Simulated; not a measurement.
# Run report: GaAs, geometry relaxation (part 1 of 2)

GaAs (8 atoms in the cell), computed with DFT LDA, scalar-relativistic, plane waves, PAW, no spin polarisation.

The structure derives from a Materials Project entry. It belongs to a series of runs on one base structure; here: film's bulk on the substrate's plane, third vector and atoms relaxed.

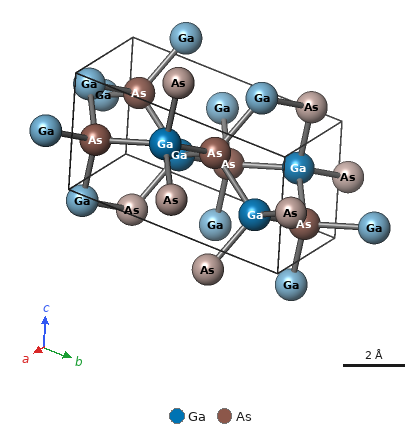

Figure 1. The input geometry (ball-and-stick view of the cell of the calculation, seen slightly off an axis; neighbours outside the cell are drawn fainter). An atom can appear more than once, as a periodic image.

## The input
```yaml
crystal:
  lattice:
    - [7.9243782386, 0.0, 0.0]
    - [-3.9621891193, 6.8627128638, 0.0]
    - [-0.9905472798, -1.715678216, 3.3049292229]
  atoms:
    - { symbol: Ga, position: [0.8332838705, 0.8333827962, 0.3333333333] }
    - { symbol: Ga, position: [0.3332838705, 0.3333827962, 0.3333333333] }
    - { symbol: Ga, position: [0.9166172038, 0.4167161295, 0.6666666667] }
    - { symbol: Ga, position: [0.4166172038, 0.9167161295, 0.6666666667] }
    - { symbol: As, position: [0.1463827962, 0.5202838705, 0.3333333333] }
    - { symbol: As, position: [0.6463827962, 0.0202838705, 0.3333333333] }
    - { symbol: As, position: [0.7297161295, 0.6036172038, 0.6666666667] }
    - { symbol: As, position: [0.2297161295, 0.1036172038, 0.6666666667] }
basis:
  ecutwfc: 420
kpoints:
  mp_grid: { grid: [6, 6, 11] }
hamiltonian:
  xc: lda
scf:
  occupations: { method: gaussian, width: 0.02 }
output:
  forces: true
  stress: true
  eigenvalues: true
relax:
  adjacent_minimum: "off"
  f_tol: 0.01
  max_steps: 50
  cell: { fix: [a, b, gamma], stress_tol: 0.1 }
```

Launch command:
```bash
dft run input.yaml --threads 8 --pin off --max-ram 20480MiB --backend cpu --events-out ev --progress --plain --runs-dir out
```

## The program's output
```
Engine: dft, aarch64-unknown-linux-gnu
Pseudopotentials: kind: paw
Pseudopotential: Ga, paw, valence charge 13, recommended cutoff 420 eV (normal), Ga.paw
Pseudopotential: As, paw, valence charge 15, recommended cutoff 420 eV (normal), As.paw
Functional definition: SPW92
  exchange = slater_x
  correlation = pw_c
Crystal: 8 atoms, lattice volume = 179.731 Å³
Basis set: ecut = 420 eV, 3511 PW (Γ)
Bands: 68, of which v1, the nominal top of the filled ones, is band 56 counted from 1 (55 counted from 0)
Symmetry: 4 space group operations
Space group: Cmc21 (ITA 36), of the structure as read, at distance tolerance 5.6e-5 Å
k-points: 118 of 396 (time reversal used)
Non-local potential: Ga, projectors of the file, l = 0: 2, l = 1: 2, l = 2: 3, l = 3: 1
Non-local potential: As, projectors of the file, l = 0: 2, l = 1: 2, l = 2: 3, l = 3: 1
PAW form: soft (Blöchl's): semilocal exchange-correlation on the pseudo side does not see the compensation charge
PAW frozen core: Ga, regenerated for the run's functional, and the local potential with it (the file was generated under x = pbe(κ = 0.804, μ = 0.2195149727645171), c = pbe(β = 0.06672455060314922))
PAW frozen core: As, regenerated for the run's functional, and the local potential with it (the file was generated under x = pbe(κ = 0.804, μ = 0.2195149727645171), c = pbe(β = 0.06672455060314922))
PAW one-centre angular grid: Ga, 590 points (default); XC on 64 Gauss nodes
PAW one-centre angular grid: As, 590 points (default); XC on 64 Gauss nodes
Initial density: superposition of atomic densities (neutral atoms: chi_scale 0, normalization atom), corrected by the library's trained network
Initial wavefunctions: pseudopotential atomic-orbital guess
Functional: x = slater, c = lda
SCF iter   1: F=—  HF=-33924.783388 eV  |F-HF|=—  |Δ(HF+E_count)|=         —  Δρ=4.83e-3  dr2=2.52e-2  ethr=1.77e-3  ⟨swp⟩=6.1  Hψ=27641  notcnv=0  defer=23
preconditioner: auto → Resta (q_TF=auto, 2.521 Å⁻¹)  ε∞=3.6  [insulator: Δε(μ)=0.019 eV  Ē_g=14.636 eV  σ=0.020 eV  W_gap=0.51  n_scr=46 (ndim 8)  ℏωp=23.5 eV  f_vac=0.082  D(μ)=0.23/eV (n_scr^D=0)  ε∞_Penn≈3.6]
SCF iter   2: F=—  HF=-33924.771479 eV  |F-HF|=—  |Δ(HF+E_count)|=   1.19e-2  Δρ=2.69e-3  dr2=6.52e-3  ethr=2.25e-5  ⟨swp⟩=3.0  Hψ=16587  notcnv=0  defer=758
SCF iter   3: F=—  HF=-33924.770601 eV  |F-HF|=—  |Δ(HF+E_count)|=   8.78e-4  Δρ=5.09e-4  dr2=4.14e-4  ethr=5.82e-6  ⟨swp⟩=2.0  Hψ=10376  notcnv=0  defer=758
SCF iter   4: F=—  HF=-33924.770547 eV  |F-HF|=—  |Δ(HF+E_count)|=   5.42e-5  Δρ=2.01e-4  dr2=6.52e-5  ethr=3.69e-7  ⟨swp⟩=2.8  Hψ=13527  notcnv=0  defer=758
SCF iter   5: F=—  HF=-33924.770521 eV  |F-HF|=—  |Δ(HF+E_count)|=   2.63e-5  Δρ=8.59e-5  dr2=1.22e-5  ethr=5.82e-8  ⟨swp⟩=2.0  Hψ=11514  notcnv=0  defer=758
SCF iter   6: F=—  HF=-33924.770522 eV  |F-HF|=—  |Δ(HF+E_count)|=   1.65e-6  Δρ=1.46e-5  dr2=4.66e-7  ethr=1.09e-8  ⟨swp⟩=2.0  Hψ=11493  notcnv=0  defer=758
SCF iter   7: F=-33924.770522 eV  HF=-33924.770522 eV  |F-HF|=4.14e-8  |Δ(HF+E_count)|=   5.11e-8  Δρ=4.24e-6  dr2=2.97e-8  ethr=8.93e-11  ⟨swp⟩=9.0  Hψ=35588  notcnv=0
SCF 1 converged in 7 iterations: F = -33924.770522 eV  dr2 = 2.97e-8
  greatest PAW one-centre occupation: 0.999 electrons in one spin orbital (limit 2), on the As atom at site 7 (counted from 0), in its partial waves of l = 2
relax step   1: F+E_penalty+E_count = -33924.77052224 eV  Δ(F+E_penalty+E_count) = +0.000e0 eV  max|allowed force component| = 3.222e-1 eV/Å  Δτ_max = 0.0000 Å  P = -0.936 GPa  Ω = 179.731 Å³  fix = [a, b, gamma]  reactions: a -3.876, b -3.876 GPa; gamma -1.923 GPa/rad  (7 SCF iters, dr2 threshold 1.00e-7 eV, accepted)
Crystal: 8 atoms, lattice volume = 183.768 Å³
Basis set: ecut = 420 eV, 3595 PW (Γ)
Initial density: handed on by an earlier stage of this run
Initial wavefunctions: those handed on with the density
iter 1 solved again at ethr=6.96e-6 eV; its pass at ethr=3.10e-3 eV (dr2=7.80e-3 eV) is discarded
SCF iter   1: F=—  HF=-33924.856124 eV  |F-HF|=—  |Δ(HF+E_count)|=         —  Δρ=2.78e-3  dr2=8.13e-3  ethr=6.96e-6  ⟨swp⟩=3.1  Hψ=42000  notcnv=0
preconditioner: auto → Resta (q_TF=auto, 2.512 Å⁻¹)  ε∞=3.6  [insulator: Δε(μ)=0.035 eV  Ē_g=14.531 eV  σ=0.020 eV  W_gap=0.78  n_scr=50 (ndim 8)  ℏωp=23.2 eV  f_vac=0.077  D(μ)=0.16/eV (n_scr^D=0)  ε∞_Penn≈3.6]
SCF iter   2: F=—  HF=-33924.854142 eV  |F-HF|=—  |Δ(HF+E_count)|=   1.98e-3  Δρ=1.49e-3  dr2=2.56e-3  ethr=6.96e-6  ⟨swp⟩=1.9  Hψ=8598  notcnv=0
SCF iter   3: F=—  HF=-33924.853517 eV  |F-HF|=—  |Δ(HF+E_count)|=   6.25e-4  Δρ=1.43e-4  dr2=3.94e-5  ethr=2.29e-6  ⟨swp⟩=3.0  Hψ=15081  notcnv=0
SCF iter   4: F=—  HF=-33924.853521 eV  |F-HF|=—  |Δ(HF+E_count)|=   4.25e-6  Δρ=7.42e-5  dr2=1.10e-5  ethr=3.52e-8  ⟨swp⟩=2.0  Hψ=14633  notcnv=0
SCF iter   5: F=—  HF=-33924.853520 eV  |F-HF|=—  |Δ(HF+E_count)|=   8.81e-7  Δρ=2.99e-5  dr2=1.91e-6  ethr=9.80e-9  ⟨swp⟩=2.0  Hψ=14385  notcnv=0
SCF iter   6: F=-33924.853520 eV  HF=-33924.853520 eV  |F-HF|=4.89e-7  |Δ(HF+E_count)|=   1.08e-7  Δρ=1.24e-5  dr2=3.80e-7  ethr=7.14e-10  ⟨swp⟩=5.4  Hψ=34109  notcnv=0
SCF 2 converged in 6 iterations: F = -33924.853520 eV  dr2 = 3.80e-7
  greatest PAW one-centre occupation: 0.999 electrons in one spin orbital (limit 2), on the As atom at site 5 (counted from 0), in its partial waves of l = 2
relax step   2: F+E_penalty+E_count = -33924.85351987 eV  Δ(F+E_penalty+E_count) = -8.300e-2 eV  max|allowed force component| = 1.410e-1 eV/Å  Δτ_max = 0.0228 Å  P = -2.692 GPa  Ω = 183.768 Å³  energy of the carried Pulay correction = -7.619e-4 eV  fix = [a, b, gamma]  reactions: a -4.410, b -4.410 GPa; gamma -1.129 GPa/rad  (6 SCF iters, dr2 threshold 8.00e-7 eV, accepted)
Crystal: 8 atoms, lattice volume = 183.910 Å³
iter 1 solved again at ethr=2.06e-6 eV; its pass at ethr=3.10e-3 eV (dr2=2.31e-3 eV) is discarded
SCF iter   1: F=—  HF=-33924.865667 eV  |F-HF|=—  |Δ(HF+E_count)|=         —  Δρ=1.97e-3  dr2=2.32e-3  ethr=2.06e-6  ⟨swp⟩=2.6  Hψ=30018  notcnv=0
preconditioner: auto → Resta (q_TF=auto, 2.512 Å⁻¹)  ε∞=3.6  [insulator: Δε(μ)=0.091 eV  Ē_g=14.525 eV  σ=0.020 eV  W_gap=1.00  n_scr=50 (ndim 8)  ℏωp=23.2 eV  f_vac=0.072  D(μ)=0.00/eV (n_scr^D=0)  ε∞_Penn≈3.6]
SCF iter   2: F=—  HF=-33924.865118 eV  |F-HF|=—  |Δ(HF+E_count)|=   5.49e-4  Δρ=9.71e-4  dr2=5.86e-4  ethr=2.06e-6  ⟨swp⟩=1.5  Hψ=8650  notcnv=0
SCF iter   3: F=—  HF=-33924.865055 eV  |F-HF|=—  |Δ(HF+E_count)|=   6.35e-5  Δρ=8.42e-5  dr2=1.35e-5  ethr=5.23e-7  ⟨swp⟩=2.2  Hψ=12936  notcnv=0
SCF iter   4: F=—  HF=-33924.865057 eV  |F-HF|=—  |Δ(HF+E_count)|=   2.71e-6  Δρ=2.76e-5  dr2=1.73e-6  ethr=1.20e-8  ⟨swp⟩=2.0  Hψ=14632  notcnv=0
SCF iter   5: F=-33924.865053 eV  HF=-33924.865053 eV  |F-HF|=2.10e-8  |Δ(HF+E_count)|=   3.93e-6  Δρ=8.71e-6  dr2=1.70e-7  ethr=7.14e-10  ⟨swp⟩=6.8  Hψ=37969  notcnv=0
SCF 3 converged in 5 iterations: F = -33924.865053 eV  dr2 = 1.70e-7
relax step   3: F+E_penalty+E_count = -33924.86505340 eV  Δ(F+E_penalty+E_count) = -1.153e-2 eV  max|allowed force component| = 9.904e-3 eV/Å  Δτ_max = 0.0212 Å  P = -2.906 GPa  Ω = 183.910 Å³  energy of the carried Pulay correction = -7.885e-4 eV  fix = [a, b, gamma]  reactions: a -4.353, b -4.353 GPa; gamma -1.029 GPa/rad  (5 SCF iters, dr2 threshold 8.00e-7 eV, accepted)
Initial wavefunctions: pseudopotential atomic-orbital guess (no wavefunctions were taken with the density)
iter 1 solved again at ethr=2.55e-7 eV; its pass at ethr=3.10e-3 eV (dr2=2.86e-4 eV) is discarded
SCF iter   1: F=—  HF=-33924.865659 eV  |F-HF|=—  |Δ(HF+E_count)|=         —  Δρ=3.40e-4  dr2=4.74e-6  ethr=2.55e-7  ⟨swp⟩=3.0  Hψ=46354  notcnv=0
preconditioner: auto → Resta (q_TF=auto, 2.512 Å⁻¹)  ε∞=3.6  [insulator: Δε(μ)=0.091 eV  Ē_g=14.523 eV  σ=0.020 eV  W_gap=1.00  n_scr=50 (ndim 8)  ℏωp=23.2 eV  f_vac=0.072  D(μ)=0.00/eV (n_scr^D=0)  ε∞_Penn≈3.6]
SCF iter   2: F=—  HF=-33924.865848 eV  |F-HF|=—  |Δ(HF+E_count)|=   1.90e-4  Δρ=1.72e-4  dr2=1.37e-6  ethr=4.23e-9  ⟨swp⟩=2.1  Hψ=10584  notcnv=0
SCF iter   3: F=—  HF=-33924.865906 eV  |F-HF|=—  |Δ(HF+E_count)|=   5.72e-5  Δρ=1.37e-5  dr2=5.30e-8  ethr=1.22e-9  ⟨swp⟩=2.0  Hψ=10384  notcnv=0
SCF iter   4: F=—  HF=-33924.865906 eV  |F-HF|=—  |Δ(HF+E_count)|=   1.82e-7  Δρ=1.79e-6  dr2=4.34e-9  ethr=4.73e-11  ⟨swp⟩=2.0  Hψ=14632  notcnv=0
SCF iter   5: F=—  HF=-33924.865906 eV  |F-HF|=—  |Δ(HF+E_count)|=   3.16e-9  Δρ=7.99e-7  dr2=1.11e-9  ethr=3.88e-12  ⟨swp⟩=3.0  Hψ=15454  notcnv=0
SCF iter   6: F=-33924.865906 eV  HF=-33924.865906 eV  |F-HF|=2.91e-11  |Δ(HF+E_count)|=  6.26e-10  Δρ=2.18e-7  dr2=3.75e-11  ethr=1.00e-12  ⟨swp⟩=4.0  Hψ=28355  notcnv=0
SCF 4 converged in 6 iterations: F = -33924.865906 eV  dr2 = 3.75e-11
relax step   4: F+E_penalty+E_count = -33924.86590576 eV  Δ(F+E_penalty+E_count) = -8.524e-4 eV  max|allowed force component| = 9.983e-3 eV/Å  Δτ_max = 0.0000 Å  P = -2.904 GPa  Ω = 183.910 Å³  fix = [a, b, gamma]  reactions: a -4.353, b -4.353 GPa; gamma -1.029 GPa/rad  stress off target by 6.25e-3 GPa on what of the cell is left free  SCF on the basis re-selected at this cell (its energy is not comparable with the rows above)  (6 SCF iters)
```

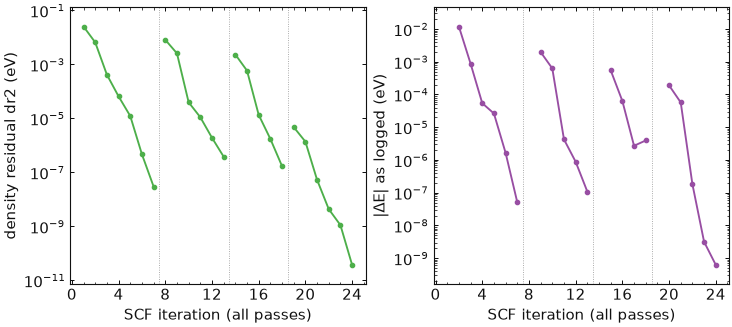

Figure 2. Convergence of the self-consistent field: density residual dr2 and size of the energy change against the SCF iteration. The dotted lines part the SCF passes of the relaxation: geometry steps, rejected trials and re-solves on a re-selected basis. The passes take 7, 6, 5 and 6 iterations.

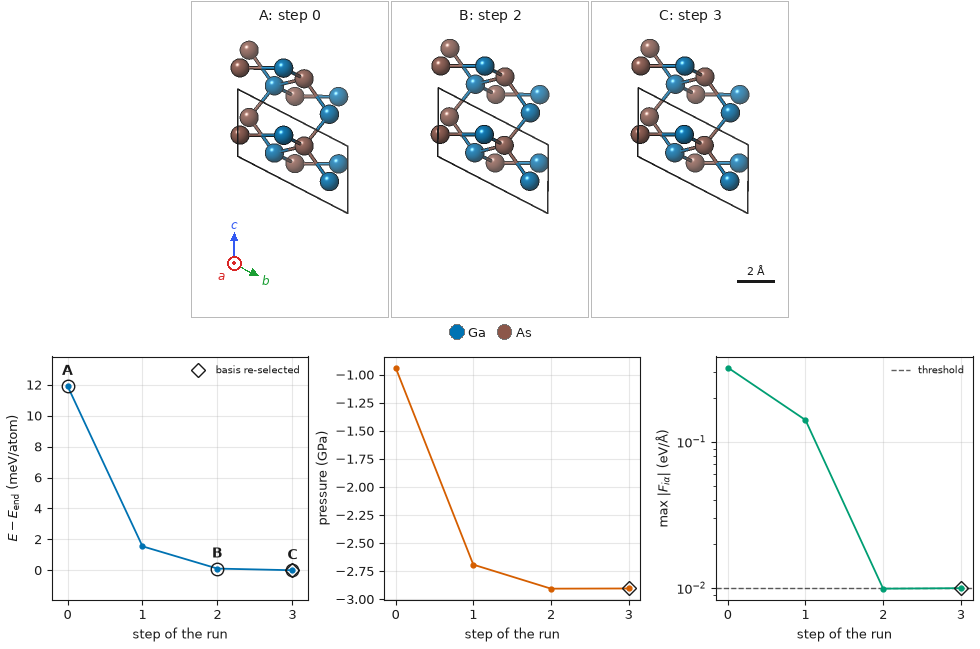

Figure 3. Frames of the relaxation (ball-and-stick view of the cell of the calculation, repeated 1 × 1 × 2, along the a axis) above the curves, on which the letters mark them (the first geometry is step 0 here and step 1 in the log).

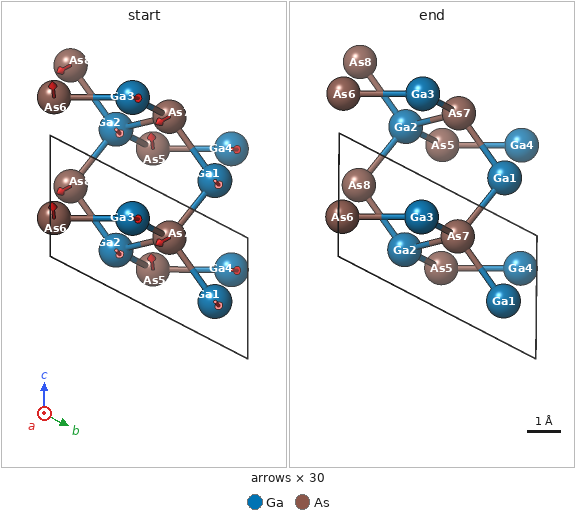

Figure 4. Before (left) and after (right) the relaxation, at one scale (ball-and-stick view of the cell of the calculation, repeated 1 × 1 × 2, along the a axis). The red arrows give the displacements (without the part carried along by the change of the cell), magnified 30 times. After 2 geometry steps the energy has fallen by 11.8 meV per atom. Largest force component: 0.32 eV/Å at the start, 0.01 eV/Å at the end. The pressure goes from −0.94 to −2.90 GPa. The largest moves relative to the cell, 0.024 Å, are those of As5, As6, As7 and As8. By element the largest moves are As 0.024 Å, Ga 0.019 Å. The volume changes by +2.3 %, with a = b stay at 7.924 Å, c 3.853 → 3.919 Å (+1.7 %), α 104.9° → 104.6°, β 104.9° → 104.6°. Among the contacts that change: Ga1–As7 2.367 → 2.439 Å, Ga1–As6 2.565 → 2.527 Å. The space group stays Cmc2_1 (No. 36). A last SCF at the same geometry on a re-selected plane-wave basis shifts the energy by −0.1 meV per atom. (Atoms are counted from 1 in the order of the input.)

Timing: a run of the LDA cell relaxation behind this (8 atoms in its input) needed 1.7 min of wall time on 8 threads of Arm Neoverse V1, with a peak memory of 1.5 GiB. The host was shared, so the time is rough. The program was a development build.
